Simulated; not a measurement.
# RbPrSn: from a guess to a relaxed structure

Aim: relax a trial structure of RbPrSn and see where it ends.

Computed with an electronic-structure code (DFT PBE, scalar-relativistic, plane waves, PAW; 4f electrons in the core of a trivalent norm-conserving potential, unless a step's input says otherwise).

## Step 1: Starting point

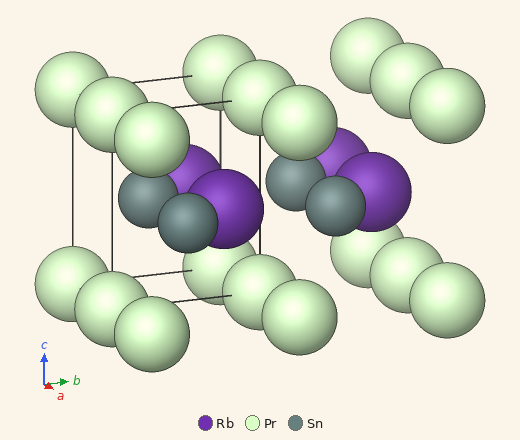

Start, viewed slightly off an axis; rubidium purple, praseodymium light green, tin teal. 2×2×1 cells are drawn. Atoms on the faces are drawn again on the opposite ones.

Coordinates:

```xyz
3
Lattice="4.9655 0.0000 0.0000 -2.4828 4.3003 0.0000 0.0000 0.0000 4.9350" Properties=species:S:1:pos:R:3 pbc="T T T"
Rb    0.0000    2.8669    2.4675
Pr    0.0000    0.0000    0.0000
Sn    2.4828    1.4334    2.4675
```

A structure generator made this guess: species swapped into a database cell of DyZnSi (P-6m2, No. 187), with Pr on the Dy sites, Rb on the Zn sites and Sn on the Si sites. Lengths come from tabulated atomic sizes and are only a guess.

## Step 2: The guess as it stands, on a coarse mesh

input.yaml

```yaml
crystal:
  lattice:
    - [4.96553359, 0.0, 0.0]
    - [-2.4827668, 4.30027823, 0.0]
    - [0.0, 0.0, 4.93500044]
  atoms:
    - { symbol: Rb, position: [0.33333333, 0.66666667, 0.5] }
    - { symbol: Pr, position: [0.0, 0.0, 0.0] }
    - { symbol: Sn, position: [0.66666667, 0.33333333, 0.5] }
basis:
  ecutwfc: 660
kpoints:
  mp_grid: { grid: [6, 6, 4] }
hamiltonian:
  xc: pbe
  pseudopotentials:
    kind: paw
    paw: { Pr: "pseudopotentials/pbe/nc/lanthanide_3plus/Pr.nc.paw" }
scf:
  occupations: { method: gaussian, width: 0.1 }
  lower_state_search: "off"
output:
  forces: true
  stress: true
  eigenvalues: true
```

The run is started by

```
dft run input.yaml --threads 1 --pin off --max-ram 2560MiB --backend cpu --events-out ev --progress --plain --runs-dir out
```

Standard output, shortened:

```text
Warning: RAYON_NUM_THREADS=1 ignored (pool sized by the plan → 1); use --threads N
Pr: read from a norm-conserving record beside PAW files; such a site has no one-centre terms, and under a hybrid no exact exchange with its core (scaled_semilocal), whatever hamiltonian.pseudopotentials.frozen_core_exchange says
[...]
Pseudopotentials: kind: paw
Pseudopotential: Rb, paw, valence charge 9, recommended cutoff 420 eV (normal), Rb.paw
Pseudopotential: Pr, nc, valence charge 11, recommended cutoff 653.07327 eV (normal), <dir>
Pseudopotential: Sn, paw, valence charge 14, recommended cutoff 420 eV (normal), Sn.paw
Functional definition: PBE
[...]
Crystal: 3 atoms, lattice volume = 105.378 Å³
Basis set: ecut = 660 eV, 4089 PW (Γ), exchange–correlation on 90×90×90 points (8 copies of the dense FFT grid, shifted against one another)
Bands: 21, of which v1, the nominal top of the filled ones, is band 17 counted from 1 (16 counted from 0)
Symmetry: 12 space group operations
Space group: P-6m2 (ITA 187), of the structure as read, at distance tolerance 4.7e-5 Å
k-points: 21 of 144 (time reversal used)
[...]
SCF iter   1: F=—  HF=-10292.518033 eV  |F-HF|=—  |Δ(HF+E_count)|=         —  Δρ=2.88e-2  dr2=1.73e0  ethr=3.10e-3  ⟨swp⟩=7.0  Hψ=2447  notcnv=0
[...]
SCF iter   8: F=-10291.894994 eV  HF=-10291.894994 eV  |F-HF|=1.18e-8  |Δ(HF+E_count)|=   3.87e-7  Δρ=4.39e-6  dr2=2.43e-8  ethr=2.94e-10  ⟨swp⟩=8.0  Hψ=2507  notcnv=0
[...]
SCF converged after 8 iterations
Free energy (F): -10291.894994 eV
[...]
E sigma→0 (E₀):  -10291.885920 eV
Entropy (-TS):   -0.018148 eV (-6.049 meV/atom)
Fermi energy:    8.734643 eV
[...]
--- Forces (eV/Å), atoms counted from 1 ---
  atom   1  Rb     0.00000000     0.00000000     0.00000000
  atom   2  Pr    -0.00000000    -0.00000000     0.00000000
  atom   3  Sn    -0.00000000    -0.00000000     0.00000000
[...]
--- Stress (GPa, compression-positive) ---
       10.680727       0.000000       0.000000
        0.000000      10.680727       0.000000
        0.000000       0.000000      -5.058806
  P = ⅓ Tr σ = 5.4342 GPa (54.342 kbar)
--- Band table (eV; the first three rows and the last of 21) ---
  k-point 0: bands = ["-28.7962", "-18.6974", "-12.3714", "-12.3714", "-12.2525", "-12.2525", "-12.2223", "-10.6912", "-10.6912", "-10.5364", "-3.0456", "-3.0456", "-2.9324", "1.4739", "7.6496", "8.0353", "8.0353", "9.2678", "9.6497", "10.0745", "10.0745"]
[...]
```

Wall time 3.8 s (1 thread of AMD EPYC 9R45 (Zen 5), shared host); peak memory 0.43 GiB.

The probe gives pressure 5.4 GPa, largest force 0.00 eV/Å, gap on this mesh none (metal). A guess like this is first relaxed loosely on the coarse mesh.

## Step 3: Rough relaxation on the coarse mesh

Edit input.yaml of step 2 so:

```diff
@@ -25 +25,6 @@
   eigenvalues: true
+relax:
+  adjacent_minimum: "off"
+  f_tol: 0.04
+  max_steps: 70
+  cell: { stress_tol: 0.4 }
```

The run is started by

```
dft run input.yaml --threads 1 --pin off --max-ram 2560MiB --backend cpu --events-out ev --progress --plain --runs-dir out
```

Standard output:

```text
Warning: RAYON_NUM_THREADS=1 ignored (pool sized by the plan → 1); use --threads N
Pr: read from a norm-conserving record beside PAW files; such a site has no one-centre terms, and under a hybrid no exact exchange with its core (scaled_semilocal), whatever hamiltonian.pseudopotentials.frozen_core_exchange says
Engine: dft, x86_64-unknown-linux-gnu
[... 5 set-up lines as earlier in the session ...]
  parameter kappa = 0.804
  parameter beta = 0.06672455060314922
  exchange = pbe_x(kappa = kappa, mu = beta*pi^2/3)
  correlation = pbe_c(beta = beta)
Crystal: 3 atoms, lattice volume = 105.378 Å³
Basis set: ecut = 660 eV, 4089 PW (Γ), exchange–correlation on 90×90×90 points (8 copies of the dense FFT grid, shifted against one another)
Bands: 21, of which v1, the nominal top of the filled ones, is band 17 counted from 1 (16 counted from 0)
[... 2 set-up lines as earlier in the session ...]
k-points: 21 of 144 (time reversal used)
Non-local potential: Rb, projectors of the file, l = 0: 3, l = 1: 2, l = 2: 2
Non-local potential: Pr, projectors of the file, l = 0: 2, l = 1: 2, l = 2: 2, l = 3: 1
Non-local potential: Sn, projectors of the file, l = 0: 2, l = 1: 2, l = 2: 2, l = 3: 2
PAW form: soft (Blöchl's): semilocal exchange-correlation on the pseudo side does not see the compensation charge
PAW one-centre angular grid: Rb, 110 points (default); XC on 64 Gauss nodes
PAW one-centre angular grid: Sn, 590 points (default); XC on 64 Gauss nodes
Initial density: superposition of atomic densities (chi_scale 0.1, normalization cell, long waves kept (reshape's long-wave potential 0.00 eV rms))
Initial wavefunctions: pseudopotential atomic-orbital guess
Functional: x = pbe(κ = 0.804, μ = 0.2195149727645171), c = pbe(β = 0.06672455060314922)
SCF iter   1: F=—  HF=-10292.518052 eV  |F-HF|=—  |Δ(HF+E_count)|=         —  Δρ=2.88e-2  dr2=1.73e0  ethr=3.10e-3  ⟨swp⟩=7.0  Hψ=2454  notcnv=0
preconditioner: auto → Kerker (q_TF=auto, 2.260 Å⁻¹)  [metal: Δε(μ)=0.064 eV  Ē_g=14.343 eV  σ=0.100 eV  W_gap=0.32  n_scr=20 (ndim 8)  ℏωp=19.8 eV  f_vac=0.000  D(μ)=3.31/eV (n_scr^D=20)]
SCF iter   2: F=—  HF=-10292.039312 eV  |F-HF|=—  |Δ(HF+E_count)|=   4.79e-1  Δρ=1.42e-2  dr2=4.24e-1  ethr=3.10e-3  ⟨swp⟩=2.6  Hψ=1024  notcnv=0
SCF iter   3: F=—  HF=-10291.912189 eV  |F-HF|=—  |Δ(HF+E_count)|=   1.27e-1  Δρ=5.17e-3  dr2=6.91e-2  ethr=1.25e-3  ⟨swp⟩=3.0  Hψ=788  notcnv=0
SCF iter   4: F=—  HF=-10291.895502 eV  |F-HF|=—  |Δ(HF+E_count)|=   1.67e-2  Δρ=1.33e-3  dr2=3.38e-3  ethr=2.03e-4  ⟨swp⟩=2.7  Hψ=796  notcnv=0
SCF iter   5: F=—  HF=-10291.895045 eV  |F-HF|=—  |Δ(HF+E_count)|=   4.57e-4  Δρ=3.62e-4  dr2=3.36e-4  ethr=9.93e-6  ⟨swp⟩=2.5  Hψ=747  notcnv=0
SCF iter   6: F=—  HF=-10291.895033 eV  |F-HF|=—  |Δ(HF+E_count)|=   1.25e-5  Δρ=9.63e-5  dr2=1.35e-5  ethr=9.87e-7  ⟨swp⟩=2.3  Hψ=562  notcnv=0
SCF iter   7: F=—  HF=-10291.894994 eV  |F-HF|=—  |Δ(HF+E_count)|=   3.90e-5  Δρ=2.30e-5  dr2=7.67e-7  ethr=3.96e-8  ⟨swp⟩=2.2  Hψ=675  notcnv=0
SCF iter   8: F=-10291.894994 eV  HF=-10291.894994 eV  |F-HF|=1.18e-8  |Δ(HF+E_count)|=   3.88e-7  Δρ=4.39e-6  dr2=2.43e-8  ethr=2.94e-10  ⟨swp⟩=8.0  Hψ=2495  notcnv=0
SCF 1 converged in 8 iterations: F = -10291.894994 eV  dr2 = 2.43e-8
relax step   1: F+E_penalty+E_count = -10291.89499426 eV  Δ(F+E_penalty+E_count) = +0.000e0 eV  max|allowed force component| = 1.511e-16 eV/Å  Δτ_max = 0.0000 Å  P = +5.434 GPa  Ω = 105.378 Å³  (8 SCF iters, dr2 threshold 1.00e-7 eV, accepted)
Crystal: 3 atoms, lattice volume = 111.784 Å³
Basis set: ecut = 660 eV, 4267 PW (Γ), exchange–correlation on 90×90×90 points (8 copies of the dense FFT grid, shifted against one another)
Initial density: handed on by an earlier stage of this run
Initial wavefunctions: those handed on with the density
iter 1 solved again at ethr=1.88e-4 eV; its pass at ethr=3.10e-3 eV (dr2=6.38e-2 eV) is discarded
SCF iter   1: F=—  HF=-10292.564198 eV  |F-HF|=—  |Δ(HF+E_count)|=         —  Δρ=4.30e-3  dr2=6.41e-2  ethr=1.88e-4  ⟨swp⟩=1.5  Hψ=3321  notcnv=0
preconditioner: auto → Resta (q_TF=auto, 2.237 Å⁻¹)  ε∞=4.0  [insulator: Δε(μ)=0.181 eV  Ē_g=7.637 eV  σ=0.100 eV  W_gap=0.55  n_scr=20 (ndim 8)  ℏωp=13.1 eV  f_vac=0.000  D(μ)=2.35/eV (n_scr^D=20)  ε∞_Penn≈4.0]
SCF iter   2: F=—  HF=-10292.551867 eV  |F-HF|=—  |Δ(HF+E_count)|=   1.23e-2  Δρ=1.71e-3  dr2=4.83e-3  ethr=1.88e-4  ⟨swp⟩=2.0  Hψ=507  notcnv=0
SCF iter   3: F=—  HF=-10292.551612 eV  |F-HF|=—  |Δ(HF+E_count)|=   2.55e-4  Δρ=7.81e-4  dr2=9.28e-4  ethr=1.42e-5  ⟨swp⟩=2.1  Hψ=568  notcnv=0
SCF iter   4: F=—  HF=-10292.551826 eV  |F-HF|=—  |Δ(HF+E_count)|=   2.14e-4  Δρ=1.85e-4  dr2=6.71e-5  ethr=2.73e-6  ⟨swp⟩=2.1  Hψ=544  notcnv=0
SCF iter   5: F=—  HF=-10292.551806 eV  |F-HF|=—  |Δ(HF+E_count)|=   2.06e-5  Δρ=4.68e-5  dr2=4.90e-6  ethr=1.97e-7  ⟨swp⟩=2.6  Hψ=842  notcnv=0
SCF iter   6: F=-10292.551806 eV  HF=-10292.551806 eV  |F-HF|=7.49e-8  |Δ(HF+E_count)|=   1.70e-7  Δρ=1.25e-5  dr2=2.52e-7  ethr=8.82e-10  ⟨swp⟩=6.0  Hψ=2637  notcnv=0
SCF 2 converged in 6 iterations: F = -10292.551806 eV  dr2 = 2.52e-7
relax step   2: F+E_penalty+E_count = -10292.55180561 eV  Δ(F+E_penalty+E_count) = -6.568e-1 eV  max|allowed force component| = 1.002e-17 eV/Å  Δτ_max = 0.0000 Å  P = +2.407 GPa  Ω = 111.784 Å³  energy of the carried Pulay correction = -5.770e-5 eV  (6 SCF iters, dr2 threshold 3.00e-7 eV, accepted)
Crystal: 3 atoms, lattice volume = 113.825 Å³
Basis set: ecut = 660 eV, 4435 PW (Γ), exchange–correlation on 90×90×90 points (8 copies of the dense FFT grid, shifted against one another)
iter 1 solved again at ethr=5.11e-5 eV; its pass at ethr=3.10e-3 eV (dr2=1.74e-2 eV) is discarded
SCF iter   1: F=—  HF=-10292.998003 eV  |F-HF|=—  |Δ(HF+E_count)|=         —  Δρ=3.48e-3  dr2=1.75e-2  ethr=5.11e-5  ⟨swp⟩=2.0  Hψ=3435  notcnv=0
preconditioner: auto → Kerker (q_TF=auto, 2.231 Å⁻¹)  [metal: Δε(μ)=0.080 eV  Ē_g=7.546 eV  σ=0.100 eV  W_gap=0.39  n_scr=20 (ndim 8)  ℏωp=13.0 eV  f_vac=0.000  D(μ)=2.34/eV (n_scr^D=8)]
SCF iter   2: F=—  HF=-10292.996205 eV  |F-HF|=—  |Δ(HF+E_count)|=   1.80e-3  Δρ=2.19e-3  dr2=7.47e-3  ethr=5.11e-5  ⟨swp⟩=1.0  Hψ=441  notcnv=0
SCF iter   3: F=—  HF=-10292.995134 eV  |F-HF|=—  |Δ(HF+E_count)|=   1.07e-3  Δρ=2.48e-4  dr2=1.11e-4  ethr=2.20e-5  ⟨swp⟩=2.0  Hψ=526  notcnv=0
SCF iter   4: F=—  HF=-10292.995109 eV  |F-HF|=—  |Δ(HF+E_count)|=   2.50e-5  Δρ=6.02e-5  dr2=9.37e-6  ethr=3.25e-7  ⟨swp⟩=2.4  Hψ=760  notcnv=0
SCF iter   5: F=—  HF=-10292.995108 eV  |F-HF|=—  |Δ(HF+E_count)|=   9.80e-7  Δρ=1.97e-5  dr2=1.44e-6  ethr=2.76e-8  ⟨swp⟩=2.3  Hψ=599  notcnv=0
SCF iter   6: F=-10292.995108 eV  HF=-10292.995108 eV  |F-HF|=7.17e-8  |Δ(HF+E_count)|=   2.59e-7  Δρ=1.09e-5  dr2=2.14e-7  ethr=8.82e-10  ⟨swp⟩=8.0  Hψ=2377  notcnv=0
SCF 3 converged in 6 iterations: F = -10292.995108 eV  dr2 = 2.14e-7
relax step   3: F+E_penalty+E_count = -10292.99510763 eV  Δ(F+E_penalty+E_count) = -4.433e-1 eV  max|allowed force component| = 9.560e-17 eV/Å  Δτ_max = 0.0000 Å  P = +0.941 GPa  Ω = 113.825 Å³  energy of the carried Pulay correction = -7.654e-5 eV  (6 SCF iters, dr2 threshold 3.00e-7 eV, accepted)
[... from here on, the SCF cycles and remarks between the steps are left out ...]
relax step   4: F+E_penalty+E_count = -10293.34452482 eV  Δ(F+E_penalty+E_count) = -3.494e-1 eV  max|allowed force component| = 1.696e-16 eV/Å  Δτ_max = 0.0000 Å  P = +0.228 GPa  Ω = 112.848 Å³  energy of the carried Pulay correction = -6.978e-5 eV  (6 SCF iters, dr2 threshold 3.00e-7 eV, accepted)
relax step   5: F+E_penalty+E_count = -10293.58012855 eV  Δ(F+E_penalty+E_count) = -2.356e-1 eV  max|allowed force component| = 1.172e-16 eV/Å  Δτ_max = 0.0000 Å  P = +0.021 GPa  Ω = 110.173 Å³  energy of the carried Pulay correction = -4.823e-5 eV  (7 SCF iters, dr2 threshold 3.00e-7 eV, accepted)
relax step   6: F+E_penalty+E_count = -10293.70420881 eV  Δ(F+E_penalty+E_count) = -1.241e-1 eV  max|allowed force component| = 8.018e-17 eV/Å  Δτ_max = 0.0000 Å  P = +0.216 GPa  Ω = 106.663 Å³  energy of the carried Pulay correction = -1.861e-5 eV  (7 SCF iters, dr2 threshold 3.00e-7 eV, accepted)
relax step   7: F+E_penalty+E_count = -10293.71926785 eV  Δ(F+E_penalty+E_count) = -1.506e-2 eV  max|allowed force component| = 1.665e-16 eV/Å  Δτ_max = 0.0000 Å  P = +0.371 GPa  Ω = 104.874 Å³  energy of the carried Pulay correction = -3.177e-6 eV  (7 SCF iters, dr2 threshold 3.00e-7 eV, accepted)
relax step   8: F+E_penalty+E_count = -10293.72075614 eV  Δ(F+E_penalty+E_count) = -1.488e-3 eV  max|allowed force component| = 1.295e-16 eV/Å  Δτ_max = 0.0000 Å  P = +0.203 GPa  Ω = 105.677 Å³  energy of the carried Pulay correction = -1.035e-5 eV  (6 SCF iters, dr2 threshold 3.00e-7 eV, accepted)
relax step   9: F+E_penalty+E_count = -10293.72734934 eV  Δ(F+E_penalty+E_count) = -6.593e-3 eV  max|allowed force component| = 7.710e-17 eV/Å  Δτ_max = 0.0000 Å  P = +0.316 GPa  Ω = 105.677 Å³  stress off target by 4.16e-1 GPa  SCF on the basis re-selected at this cell (its energy is not comparable with the rows above)  (4 SCF iters)
relax step  10: F+E_penalty+E_count = -10293.72869635 eV  Δ(F+E_penalty+E_count) = -1.347e-3 eV  max|allowed force component| = 2.220e-16 eV/Å  Δτ_max = 0.0000 Å  P = -0.050 GPa  Ω = 107.045 Å³  energy of the carried Pulay correction = -1.381e-5 eV  (5 SCF iters, dr2 threshold 3.00e-7 eV, accepted)
iter 1 solved again at ethr=1.83e-7 eV; its pass at ethr=3.10e-3 eV (dr2=6.21e-5 eV) is discarded
SCF iter   1: F=—  HF=-10293.728706 eV  |F-HF|=—  |Δ(HF+E_count)|=         —  Δρ=9.69e-6  dr2=2.34e-7  ethr=1.83e-7  ⟨swp⟩=4.0  Hψ=3770  notcnv=0
preconditioner: auto → Kerker (q_TF=auto, 2.254 Å⁻¹)  [metal: Δε(μ)=0.067 eV  Ē_g=7.932 eV  σ=0.100 eV  W_gap=0.36  n_scr=26 (ndim 8)  ℏωp=13.4 eV  f_vac=0.000  D(μ)=0.37/eV (n_scr^D=0)]
SCF iter   2: F=—  HF=-10293.728708 eV  |F-HF|=—  |Δ(HF+E_count)|=   1.63e-6  Δρ=6.62e-6  dr2=1.33e-7  ethr=6.87e-10  ⟨swp⟩=2.3  Hψ=775  notcnv=0
SCF iter   3: F=—  HF=-10293.728708 eV  |F-HF|=—  |Δ(HF+E_count)|=   3.90e-9  Δρ=2.59e-6  dr2=2.17e-8  ethr=3.93e-10  ⟨swp⟩=2.0  Hψ=535  notcnv=0
SCF iter   4: F=-10293.728708 eV  HF=-10293.728708 eV  |F-HF|=7.97e-10  |Δ(HF+E_count)|=   3.06e-9  Δρ=9.37e-7  dr2=1.87e-9  ethr=5.65e-12  ⟨swp⟩=4.7  Hψ=2402  notcnv=0
SCF 11 converged in 4 iterations: F = -10293.728708 eV  dr2 = 1.87e-9
relax step  11: F+E_penalty+E_count = -10293.72870775 eV  Δ(F+E_penalty+E_count) = -1.140e-5 eV  max|allowed force component| = 2.405e-16 eV/Å  Δτ_max = 0.0000 Å  P = -0.051 GPa  Ω = 107.045 Å³  stress off target by 6.22e-2 GPa  SCF on the basis re-selected at this cell (its energy is not comparable with the rows above)  (4 SCF iters)
basis re-selected at this cell: Δ(F+E_penalty+E_count) = -1.140e-5 eV, ΔP = -0.001 GPa vs the last step (what re-selecting the basis moved, of the pressure what is left beyond the Pulay correction that the steps carried, after the strain that the cell walked since its last selection, with what the two solves' SCF thresholds leave and, on support functions, any second-order correction that the steps lacked; it is no measure of the basis error at this ecutwfc). This SCF's stress stands 6.22e-2 GPa from its target on what of the cell is left free (relax.cell.stress_tol is 4.00e-1 GPa) and its largest allowed force component is 2.41e-16 eV/Å (relax.f_tol is 4.00e-2 eV/Å): within both
SCF converged after 4 iterations
Free energy (F): -10293.728708 eV
Harris-Foulkes:  -10293.728708 eV  (|F-HF|=7.97e-10)
Internal energy: -10293.726872 eV  (E = F + TS)
E sigma→0 (E₀):  -10293.727790 eV
Entropy (-TS):   -0.001836 eV (-0.612 meV/atom)
Fermi energy:    8.801898 eV
--- Per-component energies (eV) ---
  E_band       = -250.822205
  E_kinetic    = 612.089718
  E_local      = -2017.330710  (includes V_loc(G=0)·N_el)
  E_nonlocal   = 203.579396
  E_hartree    = 875.015681
  E_xc         = -745.503842
  E_vxc        = -406.211561  (∫ρ·V_xc dr)
  E_paw        = -6754.757567  (= ΣΔE_a)
  E_vpaw       = -392.980341  (= ΣTr[D̂ρ^β])
  E_aug_tail   = -0.000000  (compensation charges beyond the density's cutoff)
  E_ewald      = -2466.819546
  E_smearing   = -0.001836  (= −TS)
  E_closure    = 0.000000  (closes the sum)
  Σ components = -10293.728708   (vs F -10293.728708, Δ=0.00e0)
--- Forces (eV/Å), atoms counted from 1 ---
  atom   1  Rb     0.00000000    -0.00000000     0.00000000
  atom   2  Pr    -0.00000000     0.00000000     0.00000000
  atom   3  Sn     0.00000000     0.00000000     0.00000000
  max |Σ_I F_I| component: 1.67e-16 eV/Å
--- Stress (GPa, compression-positive) ---
       -0.062195       0.000000       0.000000
        0.000000      -0.062195       0.000000
        0.000000       0.000000      -0.028991
  P = ⅓ Tr σ = -0.0511 GPa (-0.511 kbar)
--- Band table (eV; the first three rows and the last of 21) ---
  k-point 0: bands = ["-28.6318", "-19.3219", "-12.0654", "-12.0230", "-12.0230", "-12.0216", "-12.0216", "-10.6016", "-10.6016", "-10.0941", "-3.5265", "-3.5265", "-3.2236", "1.3264", "7.2180", "7.2180", "7.7263", "8.9766", "10.4930", "10.4930", "11.3629"]
  k-point 1: bands = ["-28.6102", "-19.2877", "-12.0366", "-12.0323", "-12.0323", "-12.0202", "-12.0202", "-10.5679", "-10.5679", "-10.3842", "-3.6627", "-3.4707", "-3.4707", "1.9588", "7.4092", "7.4092", "8.1836", "9.3638", "9.3638", "9.5172", "11.2231"]
  k-point 2: bands = ["-28.5883", "-19.2531", "-12.0427", "-12.0427", "-12.0177", "-12.0177", "-12.0079", "-10.6558", "-10.5336", "-10.5336", "-4.0559", "-3.4139", "-3.4139", "2.9514", "6.2947", "7.4856", "7.4856", "8.8471", "8.8471", "11.0951", "11.0951"]
  k-point 20: bands = ["-28.5882", "-19.2519", "-12.0444", "-12.0406", "-12.0183", "-12.0142", "-12.0087", "-10.6593", "-10.5419", "-10.5400", "-4.0283", "-3.4880", "-3.4207", "3.1747", "6.5867", "6.9777", "8.7806", "9.1229", "9.3837", "10.0878", "10.2744"]
--- Relaxed structure (9 steps of the walk, 9 accepted, 2 SCFs on fresh bases) ---
  F+E_penalty+E_count = -10293.72870775 eV   max|allowed force component| = 2.405e-16 eV/Å   (the final SCF, on the basis selected at the relaxed cell)
  cell:  # Å, volume = 107.0448 Å³
    - [5.783521947502857, 3.3622954202276965e-9, 0.0]
    - [-2.8917609766632615, 5.008676928201178, 0.0]
    - [0.0, 0.0, 3.695303093169758]
  atoms:
    - { symbol: Rb, position: [0.3333333333333333, 0.6666666666666665, 0.49999999999999994] }
    - { symbol: Pr, position: [3.677856303011375e-34, 2.873779277935799e-34, 0.0] }
    - { symbol: Sn, position: [0.6666666666666667, 0.33333333333333326, 0.49999999999999994] }
```

Wall time 34 s (1 thread of AMD EPYC 9R45 (Zen 5), shared host); peak memory 0.47 GiB.

The steps of the relaxation:

| step | E - E(step 1) (eV/cell) | largest force component (eV/Å) | pressure (GPa) | volume (Å³) |
| --- | --- | --- | --- | --- |
| 1 | 0.0000 | 0.0000 | 5.43 | 105.38 |
| 2 | -0.6568 | 0.0000 | 2.41 | 111.78 |
| 3 | -1.1001 | 0.0000 | 0.94 | 113.82 |
| 4 | -1.4495 | 0.0000 | 0.23 | 112.85 |
| 5 | -1.6851 | 0.0000 | 0.02 | 110.17 |
| 6 | -1.8092 | 0.0000 | 0.22 | 106.66 |
| 7 | -1.8243 | 0.0000 | 0.37 | 104.87 |
| 8 | -1.8258 | 0.0000 | 0.20 | 105.68 |
| 9 | -1.8324 | 0.0000 | 0.32 | 105.68 |
| 10 | -1.8337 | 0.0000 | -0.05 | 107.04 |
| 11 | -1.8337 | 0.0000 | -0.05 | 107.04 |

Step 1 is the start. Steps 9, 11 each repeat the geometry before them on a plane-wave basis chosen anew, so the energy can jump there without any move.

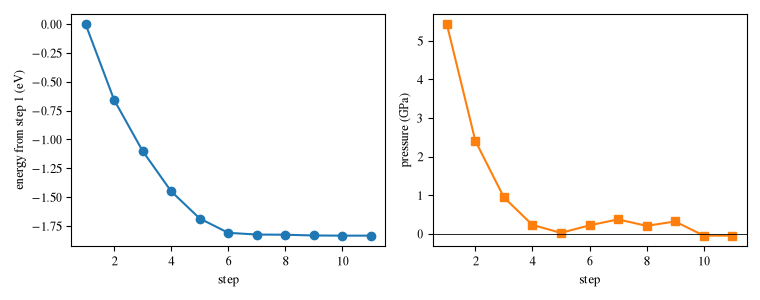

Energy and pressure along the relaxation.

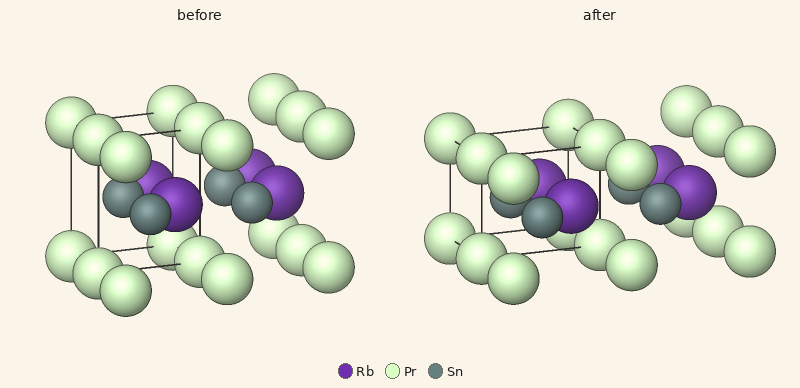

Before and after, at one scale.

|  | before | after | change |
| --- | --- | --- | --- |
| a (Å) | 4.966 | 5.784 | +16.5 % |
| b (Å) | 4.966 | 5.784 | +16.5 % |
| c (Å) | 4.935 | 3.695 | -25.1 % |
| volume (Å³/atom) | 35.13 | 35.68 | +1.6 % |
| shortest distance (Å) | 2.867 | 3.339 | +16.5 % |
| space group (0.01 Å) | P-6m2 | P-6m2 | same |

The run keeps the 12 symmetry operations of the start, so it could not have lowered the symmetry.

(Continued in part 2 of 2.)
